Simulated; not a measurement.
# Si: band gap under strain

Si, cubic, space group Fd3̄m (No. 227); a = 5.444 Å. The crystal was stretched or squeezed along [110] and left free in the directions perpendicular to that; bands by the unnamed code with r²SCAN. The gap is that between the band edges, searched over the whole zone.

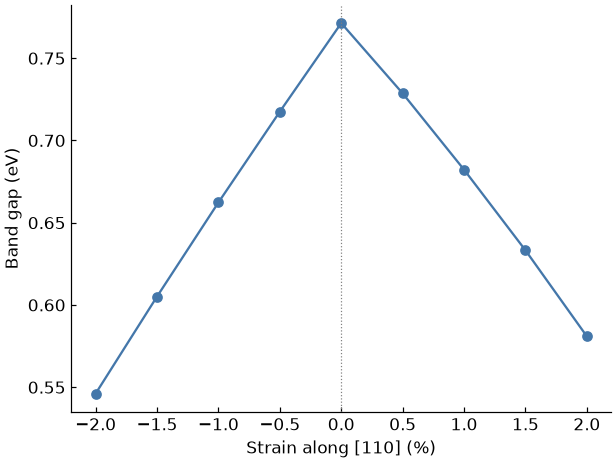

Strain of either sign narrows the gap from its 0.77 eV at rest: compression by 108 meV per percent, stretching by 85 meV per percent, taken from the steps next to rest. The kink at zero comes from the cubic symmetry: levels that coincide at rest part under strain, and one of them always moves into the gap. r²SCAN as a rule gives gaps that are too small; their change with strain is more reliable.

The crystal structure behind this run, an ordinary form of Si, was measured under non-ambient conditions.

Values given without a source come from calculations.

Measured cost of this study's runs, whether or not they are used above (unnamed code, r2SCAN, Si, 2 atoms, cutoff 500 eV), all on 4 threads of Intel Xeon at 2.50GHz (Skylake/Cascade Lake), shared host:

| run | k-mesh | dense mesh | runs | wall time |
| --- | --- | --- | --- | --- |
| SCF | 6×6×6 | – | 1 | 2.7 s |
| cell relaxation | 8×8×8 | – | 2 | 7.2 to 12 s each |
| SCF | 8×8×8 | – | 1 | 3.7 s |
| SCF, dense-mesh levels and bands, from a saved state | 8×8×8 | 14×14×14 | 1 | 5.3 s |
| SCF and states at listed k-points, from a saved state | 8×8×8 | – | 24 | 3.4 to 8.4 s each |
| relaxation of atoms | 8×8×8 | – | 10 | 14 to 25 s each |
| SCF, dense-mesh levels and bands, from a saved state | 8×8×8 | 8×8×8 | 8 | 5.4 to 9.1 s each |

Each time is that of one step. Some steps read the files of earlier runs, which need not all be listed here.
